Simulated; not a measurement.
**Single-point calculation of CH8Si3**

CH8Si3, computed with UKS B97M-V/x2c-TZVPPall.

The geometry comes from this level: PBE0-D4/def2-TZVP.

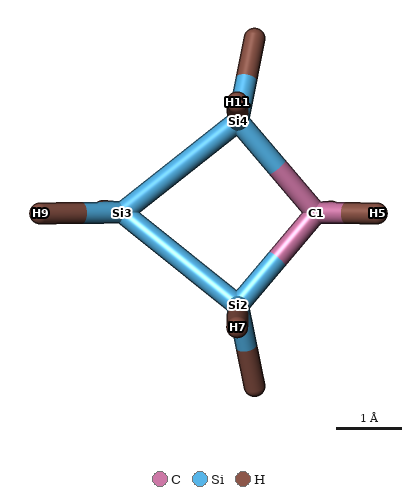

The input geometry (stick view, seen on its broad side; atoms are numbered from 1 in the order of the input). Bond lengths as drawn: C–H 1.09 to 1.10 Å, C–Si 1.90 Å, H–Si 1.49 Å and Si–Si 2.35 Å.

**Input**
```yaml
crystal:
  periodic: [false, false, false]
  atoms:
    - {symbol: C, position_ang: [-1.069286, 0.513177, -0.629731]}
    - {symbol: Si, position_ang: [-0.841456, -0.035830, 1.172485]}
    - {symbol: Si, position_ang: [1.476927, -0.148167, 0.810110]}
    - {symbol: Si, position_ang: [0.503814, -0.290271, -1.323365]}
    - {symbol: H, position_ang: [-2.011512, 0.246850, -1.110435]}
    - {symbol: H, position_ang: [-0.953454, 1.601724, -0.678289]}
    - {symbol: H, position_ang: [-1.402686, -1.401822, 1.367405]}
    - {symbol: H, position_ang: [-1.429073, 0.866745, 2.201049]}
    - {symbol: H, position_ang: [2.308644, -1.244337, 1.370212]}
    - {symbol: H, position_ang: [2.148260, 1.162077, 1.038301]}
    - {symbol: H, position_ang: [0.239354, -1.712345, -1.679282]}
    - {symbol: H, position_ang: [1.107266, 0.387199, -2.504360]}
basis:
  gaussian: {orbitals: x2c-TZVPPall}
magnetization: {spin_polarized: true, initial_magnetization: 0}
hamiltonian: {xc: {name: B97M-V}}
```

Machine: 4 threads of Arm Neoverse V2, 23 GiB of memory available, shared host.

Launched with:
```bash
dft run in.yaml --threads 4 --pin off --events-out ev --progress --plain --max-ram 10444MiB
```

**What the program printed**
```
Functional definition: B97M-V
  name "B97M-V"
  cite "Mardirossian & Head-Gordon, J. Chem. Phys. 142, 074111 (2015) doi:10.1063/1.4907719"
  cite "Becke, J. Chem. Phys. 107, 8554 (1997) doi:10.1063/1.475007"
  cite "Vydrov & Van Voorhis, J. Chem. Phys. 133, 244103 (2010) doi:10.1063/1.3521275"
  # Of w^i u^j: cxij and so on, Table III.
  parameter cx00 = 1.000
  parameter cx01 = 1.308
  parameter cx02 = 1.901
  parameter cx10 = 0.416
  parameter cx11 = 3.070
  parameter css00 = 1.000
  parameter css02 = -1.855
  parameter css10 = -5.668
  parameter css32 = -20.497
  parameter css42 = -20.364
  parameter cos00 = 1.000
  parameter cos01 = 1.573
  parameter cos03 = -6.298
  parameter cos10 = 2.535
  parameter cos32 = -6.427
  parameter b = 6.0
  parameter c = 0.01
  gx(w, u) = cx00 + cx01*u + cx02*u^2 + (cx10 + cx11*u)*w
  gss(w, u) = css00 + css02*u^2 + css10*w + (css32*w^3 + css42*w^4)*u^2
  gos(w, u) = cos00 + cos01*u + cos03*u^3 + cos10*w + cos32*w^3*u^2
  exchange = spin_sum(e_x_unif_s*gx(b97_w, b97_u_x))
  correlation = spin_sum(e_c_pw_mod_same_spin*gss(b97_w, b97_u_same))
      + integral(e_c_pw_mod_opposite_spin*gos(b97_w_opposite, b97_u_opposite)) + vv10(b, c)
1558 factors; their error is unknown
mean field evaluation 1: about -24837.7320 eV, gradient 3.8e1 eV
mean field evaluation 2: about -24824.3440 eV, gradient 5.7e1 eV
mean field evaluation 4: about -24844.8380 eV, gradient 3.0e0 eV
mean field evaluation 8: about -24844.9048 eV, gradient 4.0e-2 eV
mean field evaluation 16: about -24844.8629 eV, gradient 3.0e-5 eV
mean field -24844.86286030 eV, -913.0318696633 hartree, gradient 3.1e-5 eV, S^2 0.000000; 0 other end points of the search recorded, 0 dependent functions left out
reference -24844.86293367 eV, -913.0318723594 hartree; 28, 28 occupied and 241, 241 virtual orbitals, 1558 factors
Total energy: -24844.86293367 eV, -913.0318723594 hartree
Relativity: scalar
```

**Summary**

```json
{"quantity": "outcome", "value": "converged"}
{"quantity": "total energy", "value": "−24844.8629 eV"}
{"quantity": "SCF solution under orbital rotations", "value": "stable"}
{"quantity": "wall time", "value": "14 s (CPU time 51 s)"}
{"quantity": "peak memory", "value": "0.67 GiB"}
```
